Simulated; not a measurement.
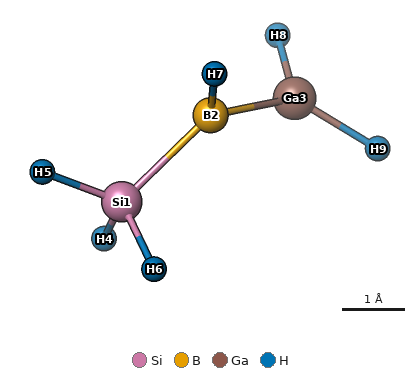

Fig. 1: The structure as given in the input (ball-and-stick view, seen at a tilt; atoms are numbered from 1 in the order of the input). Sticks mark near contacts. Bond lengths as drawn: B–Ga 2.06 Å, B–H 1.20 Å, B–Si 2.01 Å, Ga–H 1.57 to 1.58 Å and H–Si 1.49 to 1.50 Å.

Molecular dynamics of GaBSiH6 (part 1 of 2)

System: GaBSiH6.
Method: UKS PBE/6-31G*.

The geometry comes from this level: PBE0-D4/def2-TZVP. Figures and captions count atoms from 1; the log counts them from 0 in places.

### The program's output
```
Functional definition: PBE
  name "PBE"
  cite "Perdew, Burke & Ernzerhof, Phys. Rev. Lett. 77, 3865 (1996) doi:10.1103/PhysRevLett.77.3865"
  parent pbe
  parameter kappa = 0.804
  parameter beta = 0.06672455060314922
  exchange = pbe_x(kappa = kappa, mu = beta*pi^2/3)
  correlation = pbe_c(beta = beta)
1011 factors; their error is unknown
mean field evaluation 1: about -61003.9857 eV, gradient 2.4e1 eV
mean field evaluation 2: about -61002.8441 eV, gradient 3.5e1 eV
mean field evaluation 4: about -61006.2113 eV, gradient 5.3e-1 eV
mean field evaluation 8: about -61006.1576 eV, gradient 8.5e-3 eV
mean field -61006.15756687 eV, -2241.9349391237 hartree, gradient 4.9e-5 eV, S^2 0.000000; 0 other end points of the search recorded, 0 dependent functions left out
the calculation of the forces begins
reference -61006.15762141 eV, -2241.9349411280 hartree; 28, 28 occupied and 53, 53 virtual orbitals, 1011 factors
md step     0: t =     0.00 fs  T =   300.0 K  F+E_penalty+E_count = -61006.15756687 eV  E_kin = 0.271446 eV  conserved = -61005.88612087 eV  (27 SCF iters)
these checks for a lower state are left out or cut short: starts, cluster_reference, orbital_swaps, neighbouring_geometries, increment
1011 factors; their error is unknown
mean field evaluation 16: about -61006.1517 eV, gradient 2.7e-1 eV
mean field -61006.15254502 eV, -2241.9347545742 hartree, gradient 2.2e-5 eV, S^2 0.000000; 0 other end points of the search recorded, 0 dependent functions left out
the calculation of the forces begins
reference -61006.15259955 eV, -2241.9347565782 hartree; 28, 28 occupied and 53, 53 virtual orbitals, 1011 factors
md step     1: t =     0.50 fs  T =   294.5 K  F+E_penalty+E_count = -61006.15254502 eV  E_kin = 0.266465 eV  conserved = -61005.88607974 eV  (25 SCF iters)
[... from here on the SCF iterations and repeated set-up lines of each step are left out, up to the last step ...]
md step     2: t =     1.00 fs  T =   286.3 K  F+E_penalty+E_count = -61006.14505381 eV  E_kin = 0.259027 eV  conserved = -61005.88602726 eV  (25 SCF iters)
md step     3: t =     1.50 fs  T =   276.2 K  F+E_penalty+E_count = -61006.13592486 eV  E_kin = 0.249951 eV  conserved = -61005.88597467 eV  (25 SCF iters)
md step     4: t =     2.00 fs  T =   265.3 K  F+E_penalty+E_count = -61006.12599226 eV  E_kin = 0.240062 eV  conserved = -61005.88593289 eV  (24 SCF iters)
md step     5: t =     2.50 fs  T =   254.2 K  F+E_penalty+E_count = -61006.11591934 eV  E_kin = 0.230015 eV  conserved = -61005.88591032 eV  (25 SCF iters)
md step     6: t =     3.00 fs  T =   243.3 K  F+E_penalty+E_count = -61006.10607200 eV  E_kin = 0.220173 eV  conserved = -61005.88590952 eV  (25 SCF iters)
md step     7: t =     3.50 fs  T =   232.7 K  F+E_penalty+E_count = -61006.09647796 eV  E_kin = 0.210568 eV  conserved = -61005.88592683 eV  (25 SCF iters)
md step     8: t =     4.00 fs  T =   222.1 K  F+E_penalty+E_count = -61006.08688102 eV  E_kin = 0.200953 eV  conserved = -61005.88595386 eV  (24 SCF iters)
md step     9: t =     4.50 fs  T =   211.0 K  F+E_penalty+E_count = -61006.07687067 eV  E_kin = 0.190927 eV  conserved = -61005.88598004 eV  (25 SCF iters)
md step    10: t =     5.00 fs  T =   199.0 K  F+E_penalty+E_count = -61006.06604621 eV  E_kin = 0.180100 eV  conserved = -61005.88599596 eV  (24 SCF iters)
md step    11: t =     5.50 fs  T =   185.9 K  F+E_penalty+E_count = -61006.05416630 eV  E_kin = 0.168236 eV  conserved = -61005.88599470 eV  (25 SCF iters)
md step    12: t =     6.00 fs  T =   171.7 K  F+E_penalty+E_count = -61006.04125033 eV  E_kin = 0.155356 eV  conserved = -61005.88597523 eV  (25 SCF iters)
md step    13: t =     6.50 fs  T =   156.7 K  F+E_penalty+E_count = -61006.02760422 eV  E_kin = 0.141765 eV  conserved = -61005.88593914 eV  (25 SCF iters)
md step    14: t =     7.00 fs  T =   141.5 K  F+E_penalty+E_count = -61006.01378494 eV  E_kin = 0.128012 eV  conserved = -61005.88589322 eV  (25 SCF iters)
md step    15: t =     7.50 fs  T =   126.9 K  F+E_penalty+E_count = -61006.00050735 eV  E_kin = 0.114804 eV  conserved = -61005.88584475 eV  (25 SCF iters)
md step    16: t =     8.00 fs  T =   113.7 K  F+E_penalty+E_count = -61005.98852943 eV  E_kin = 0.102893 eV  conserved = -61005.88580103 eV  (25 SCF iters)
md step    17: t =     8.50 fs  T =   102.7 K  F+E_penalty+E_count = -61005.97853562 eV  E_kin = 0.092955 eV  conserved = -61005.88576813 eV  (24 SCF iters)
md step    18: t =     9.00 fs  T =    94.5 K  F+E_penalty+E_count = -61005.97104004 eV  E_kin = 0.085501 eV  conserved = -61005.88575021 eV  (25 SCF iters)
md step    19: t =     9.50 fs  T =    89.3 K  F+E_penalty+E_count = -61005.96632246 eV  E_kin = 0.080810 eV  conserved = -61005.88574871 eV  (25 SCF iters)
md step    20: t =    10.00 fs  T =    87.2 K  F+E_penalty+E_count = -61005.96440460 eV  E_kin = 0.078906 eV  conserved = -61005.88576215 eV  (25 SCF iters)
md step    21: t =    10.50 fs  T =    87.9 K  F+E_penalty+E_count = -61005.96506821 eV  E_kin = 0.079574 eV  conserved = -61005.88578782 eV  (29 SCF iters)
md step    22: t =    11.00 fs  T =    91.1 K  F+E_penalty+E_count = -61005.96790520 eV  E_kin = 0.082411 eV  conserved = -61005.88582057 eV  (24 SCF iters)
md step    23: t =    11.50 fs  T =    96.0 K  F+E_penalty+E_count = -61005.97239608 eV  E_kin = 0.086906 eV  conserved = -61005.88585479 eV  (24 SCF iters)
md step    24: t =    12.00 fs  T =   102.3 K  F+E_penalty+E_count = -61005.97799896 eV  E_kin = 0.092521 eV  conserved = -61005.88588554 eV  (25 SCF iters)
md step    25: t =    12.50 fs  T =   109.2 K  F+E_penalty+E_count = -61005.98423241 eV  E_kin = 0.098781 eV  conserved = -61005.88590801 eV  (25 SCF iters)
md step    26: t =    13.00 fs  T =   116.4 K  F+E_penalty+E_count = -61005.99074146 eV  E_kin = 0.105333 eV  conserved = -61005.88592065 eV  (25 SCF iters)
md step    27: t =    13.50 fs  T =   123.8 K  F+E_penalty+E_count = -61005.99732685 eV  E_kin = 0.111978 eV  conserved = -61005.88592407 eV  (25 SCF iters)
md step    28: t =    14.00 fs  T =   131.1 K  F+E_penalty+E_count = -61006.00393770 eV  E_kin = 0.118662 eV  conserved = -61005.88592082 eV  (25 SCF iters)
md step    29: t =    14.50 fs  T =   138.6 K  F+E_penalty+E_count = -61006.01063158 eV  E_kin = 0.125439 eV  conserved = -61005.88591448 eV  (25 SCF iters)
these checks for a lower state are left out or cut short: starts, cluster_reference, orbital_swaps, neighbouring_geometries, increment
1011 factors; their error is unknown
mean field -61006.01751689 eV, -2241.9297923819 hartree, gradient 1.6e-5 eV, S^2 0.000000; 0 other end points of the search recorded, 0 dependent functions left out
the calculation of the forces begins
reference -61006.01757131 eV, -2241.9297943818 hartree; 28, 28 occupied and 53, 53 virtual orbitals, 1011 factors
1011 factors; their error is unknown
mean field evaluation 224: about -61006.0175 eV, gradient 1.7e-3 eV
mean field -61006.01751689 eV, -2241.9297923819 hartree, gradient 1.5e-5 eV, S^2 0.000000; 1 other end points of the search recorded, 0 dependent functions left out
the calculation of the forces begins
reference -61006.01757131 eV, -2241.9297943818 hartree; 28, 28 occupied and 53, 53 virtual orbitals, 1011 factors
md step    30: t =    15.00 fs  T =   146.3 K  F+E_penalty+E_count = -61006.01751689 eV  E_kin = 0.132416 eV  conserved = -61005.88590871 eV  (28 SCF iters)
```

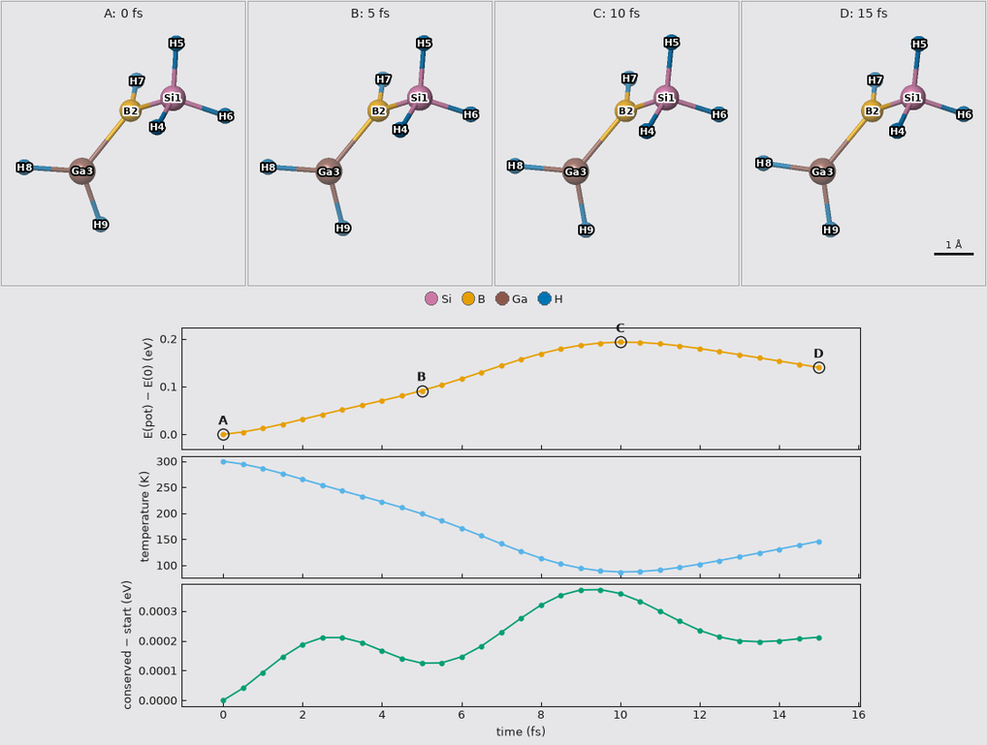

Fig. 2: Frames of the molecular dynamics (ball-and-stick, seen at an oblique angle) above the curves, on which the letters mark them. The trajectory kept here has 31 frames over 15 fs. The temperature starts at 300 K, ranges from 87 to 300 K and averages 110 K over the second half. The potential energy ends 0.140 eV above its first value. The conserved quantity stays within 0.00037 eV. After an unweighted best fit of the last frame on the first, the root-mean-square displacement is 0.18 Å, and H9 has moved furthest (0.31 Å).

```
Total energy: -61006.01757131 eV, -2241.9297943818 hartree
Atom 0 at    -0.693975     1.020408    -1.020914 Å, force    -0.424611     0.144084     0.051915 eV/Å
Atom 1 at     0.728687     0.042294    -0.126610 Å, force     0.393150    -0.896400     0.507883 eV/Å
Atom 2 at     0.516023    -1.406465     1.353877 Å, force     0.014302     0.393978    -0.158100 eV/Å
Atom 3 at    -2.016542     0.419150    -0.700273 Å, force    -0.392927     0.167274    -0.099429 eV/Å
Atom 4 at    -0.569085     1.287640    -2.480706 Å, force     0.024888     0.014323    -0.215091 eV/Å
Atom 5 at    -0.514794     2.336295    -0.303986 Å, force    -0.183660     0.119394     0.032445 eV/Å
Atom 6 at     1.828281     0.274208    -0.512766 Å, force     0.559221     0.129149    -0.016228 eV/Å
Atom 7 at     0.687239    -2.926340     1.008641 Å, force     0.035833    -0.348928    -0.317099 eV/Å
Atom 8 at     0.164086    -1.335803     2.884396 Å, force    -0.026196     0.277126     0.213705 eV/Å
Dipole moment:     0.058258     0.101538    -0.105583 e Å
```

### Trajectory as extended XYZ (Å, eV, eV/Å), 31 frames, from step=0 to step=30
```
9
Properties=species:S:1:pos:R:3:forces:R:3 step=0 time_fs=0.0 energy=-61006.15757 temperature=300.0
Si   -0.7053    1.0192   -1.0101    0.0736  -0.1947   0.0818
B     0.7841    0.0228   -0.1053   -0.0814  -0.1474   0.1544
Ga    0.5145   -1.4075    1.3481    0.0600   0.2203  -0.2177
H    -2.0521    0.4035   -0.8537   -0.2399  -0.0576   0.0091
H    -0.4620    1.2394   -2.4634    0.0315   0.0739  -0.2448
H    -0.7404    2.3542   -0.3377   -0.0154   0.2345   0.0880
H     1.8920    0.3481   -0.4325    0.2212   0.0492  -0.0497
H     0.4051   -2.9358    0.9823   -0.0223  -0.1896  -0.0137
H     0.3642   -1.0440    2.8724   -0.0274   0.0114   0.1926
9
Properties=species:S:1:pos:R:3:forces:R:3 step=1 time_fs=0.5 energy=-61006.15254 temperature=294.5
Si   -0.7045    1.0195   -1.0104    0.0248  -0.3228   0.0705
B     0.7803    0.0254   -0.1071   -0.1104  -0.2320   0.2073
Ga    0.5146   -1.4074    1.3483    0.0522   0.1703  -0.2075
H    -2.0466    0.3938   -0.8439   -0.2381  -0.0197  -0.0049
H    -0.4640    1.2408   -2.4608    0.0320   0.0758  -0.2995
H    -0.7259    2.3471   -0.3395   -0.0422   0.3544   0.1505
H     1.8842    0.3453   -0.4381    0.3197   0.0724  -0.0647
H     0.4145   -2.9433    0.9855   -0.0161  -0.1155  -0.0129
H     0.3562   -1.0569    2.8772   -0.0218   0.0170   0.1614
9
Properties=species:S:1:pos:R:3:forces:R:3 step=2 time_fs=1.0 energy=-61006.14505 temperature=286.3
Si   -0.7036    1.0197   -1.0106   -0.0349  -0.4400   0.0536
B     0.7766    0.0279   -0.1088   -0.1206  -0.3106   0.2548
Ga    0.5146   -1.4073    1.3484    0.0438   0.1178  -0.1903
H    -2.0416    0.3839   -0.8342   -0.2263   0.0231  -0.0204
H    -0.4660    1.2423   -2.4589    0.0302   0.0758  -0.3412
H    -0.7115    2.3408   -0.3409   -0.0665   0.4609   0.2068
H     1.8771    0.3426   -0.4439    0.4001   0.0900  -0.0751
H     0.4239   -2.9511    0.9887   -0.0106  -0.0389  -0.0117
H     0.3481   -1.0698    2.8825   -0.0152   0.0217   0.1236
9
Properties=species:S:1:pos:R:3:forces:R:3 step=3 time_fs=1.5 energy=-61006.13593 temperature=276.2
Si   -0.7027    1.0199   -1.0109   -0.1030  -0.5388   0.0321
B     0.7728    0.0304   -0.1105   -0.1068  -0.3813   0.2953
Ga    0.5147   -1.4072    1.3486    0.0350   0.0646  -0.1668
H    -2.0371    0.3742   -0.8245   -0.2061   0.0699  -0.0373
H    -0.4678    1.2440   -2.4578    0.0259   0.0738  -0.3678
H    -0.6972    2.3356   -0.3418   -0.0884   0.5476   0.2536
H     1.8711    0.3402   -0.4498    0.4570   0.1006  -0.0790
H     0.4332   -2.9589    0.9919   -0.0058   0.0379  -0.0107
H     0.3400   -1.0826    2.8880   -0.0078   0.0259   0.0805
9
Properties=species:S:1:pos:R:3:forces:R:3 step=4 time_fs=2.0 energy=-61006.12599 temperature=265.3
Si   -0.7018    1.0200   -1.0111   -0.1767  -0.6126   0.0075
B     0.7690    0.0327   -0.1121   -0.0654  -0.4432   0.3271
Ga    0.5147   -1.4072    1.3488    0.0260   0.0122  -0.1378
H    -2.0331    0.3646   -0.8149   -0.1796   0.1196  -0.0555
H    -0.4696    1.2459   -2.4575    0.0191   0.0694  -0.3776
H    -0.6832    2.3318   -0.3422   -0.1081   0.6087   0.2879
H     1.8661    0.3380   -0.4560    0.4862   0.1033  -0.0751
H     0.4425   -2.9667    0.9950   -0.0018   0.1125  -0.0102
H     0.3319   -1.0953    2.8938    0.0004   0.0301   0.0336
9
Properties=species:S:1:pos:R:3:forces:R:3 step=5 time_fs=2.5 energy=-61006.11592 temperature=254.2
Si   -0.7009    1.0201   -1.0113   -0.2529  -0.6564  -0.0189
B     0.7652    0.0350   -0.1136    0.0049  -0.4956   0.3497
Ga    0.5148   -1.4071    1.3490    0.0170  -0.0378  -0.1045
H    -2.0296    0.3552   -0.8055   -0.1490   0.1710  -0.0745
H    -0.4714    1.2479   -2.4582    0.0098   0.0629  -0.3703
H    -0.6694    2.3293   -0.3418   -0.1263   0.6402   0.3074
H     1.8622    0.3361   -0.4623    0.4860   0.0981  -0.0625
H     0.4518   -2.9742    0.9982    0.0012   0.1830  -0.0106
H     0.3238   -1.1080    2.8996    0.0093   0.0345  -0.0157
9
Properties=species:S:1:pos:R:3:forces:R:3 step=6 time_fs=3.0 energy=-61006.10607 temperature=243.3
Si   -0.7001    1.0201   -1.0116   -0.3285  -0.6669  -0.0455
B     0.7613    0.0372   -0.1151    0.1030  -0.5387   0.3628
Ga    0.5149   -1.4070    1.3491    0.0082  -0.0842  -0.0684
H    -2.0264    0.3463   -0.7962   -0.1166   0.2227  -0.0942
H    -0.4731    1.2502   -2.4598   -0.0017   0.0542  -0.3462
H    -0.6559    2.3285   -0.3407   -0.1435   0.6399   0.3107
H     1.8596    0.3343   -0.4687    0.4570   0.0856  -0.0413
H     0.4611   -2.9813    1.0013    0.0033   0.2479  -0.0122
H     0.3157   -1.1206    2.9054    0.0186   0.0396  -0.0657
9
Properties=species:S:1:pos:R:3:forces:R:3 step=7 time_fs=3.5 energy=-61006.09648 temperature=232.7
Si   -0.6993    1.0200   -1.0118   -0.4005  -0.6435  -0.0712
B     0.7575    0.0392   -0.1165    0.2255  -0.5734   0.3672
Ga    0.5149   -1.4069    1.3493   -0.0003  -0.1261  -0.0306
H    -2.0235    0.3379   -0.7872   -0.0845   0.2734  -0.1139
H    -0.4749    1.2525   -2.4622   -0.0150   0.0436  -0.3069
H    -0.6428    2.3291   -0.3388   -0.1604   0.6080   0.2978
H     1.8580    0.3328   -0.4753    0.4023   0.0668  -0.0122
H     0.4704   -2.9877    1.0044    0.0046   0.3057  -0.0153
H     0.3077   -1.1331    2.9110    0.0282   0.0457  -0.1150
9
Properties=species:S:1:pos:R:3:forces:R:3 step=8 time_fs=4.0 energy=-61006.08688 temperature=222.1
Si   -0.6985    1.0199   -1.0121   -0.4666  -0.5879  -0.0952
B     0.7538    0.0411   -0.1178    0.3669  -0.6011   0.3643
Ga    0.5150   -1.4069    1.3494   -0.0083  -0.1625   0.0074
H    -2.0208    0.3302   -0.7784   -0.0547   0.3216  -0.1334
H    -0.4767    1.2549   -2.4653   -0.0296   0.0315  -0.2544
H    -0.6300    2.3312   -0.3363   -0.1775   0.5469   0.2698
H     1.8574    0.3315   -0.4819    0.3267   0.0433   0.0234
H     0.4798   -2.9935    1.0074    0.0051   0.3555  -0.0198
H     0.2997   -1.1455    2.9164    0.0378   0.0527  -0.1621
9
Properties=species:S:1:pos:R:3:forces:R:3 step=9 time_fs=4.5 energy=-61006.07687 temperature=211.0
Si   -0.6978    1.0198   -1.0123   -0.5249  -0.5041  -0.1170
B     0.7501    0.0429   -0.1190    0.5206  -0.6231   0.3558
Ga    0.5150   -1.4068    1.3496   -0.0157  -0.1928   0.0445
H    -2.0183    0.3233   -0.7699   -0.0289   0.3661  -0.1521
H    -0.4785    1.2574   -2.4691   -0.0449   0.0183  -0.1917
H    -0.6177    2.3346   -0.3330   -0.1951   0.4611   0.2287
H     1.8576    0.3303   -0.4885    0.2366   0.0171   0.0635
H     0.4891   -2.9984    1.0104    0.0050   0.3964  -0.0259
H     0.2918   -1.1578    2.9214    0.0473   0.0610  -0.2058
9
Properties=species:S:1:pos:R:3:forces:R:3 step=10 time_fs=5.0 energy=-61006.06605 temperature=199.0
Si   -0.6971    1.0196   -1.0126   -0.5741  -0.3974  -0.1366
B     0.7466    0.0446   -0.1201    0.6794  -0.6412   0.3440
Ga    0.5151   -1.4068    1.3497   -0.0223  -0.2163   0.0793
H    -2.0158    0.3172   -0.7618   -0.0086   0.4059  -0.1695
H    -0.4805    1.2600   -2.4733   -0.0603   0.0044  -0.1220
H    -0.6058    2.3391   -0.3293   -0.2133   0.3563   0.1776
H     1.8584    0.3291   -0.4948    0.1386  -0.0100   0.1059
H     0.4984   -3.0023    1.0133    0.0044   0.4278  -0.0336
H     0.2840   -1.1699    2.9258    0.0563   0.0705  -0.2449
```

Run time: the run behind this (9 atoms in its input) took 22 s on 2 threads of AMD EPYC 9R45. The command was `dft run in.yaml --threads 2 --pin off --events-out ev --progress --plain --max-ram 4352MiB`. The host was shared, and the program was a development build.
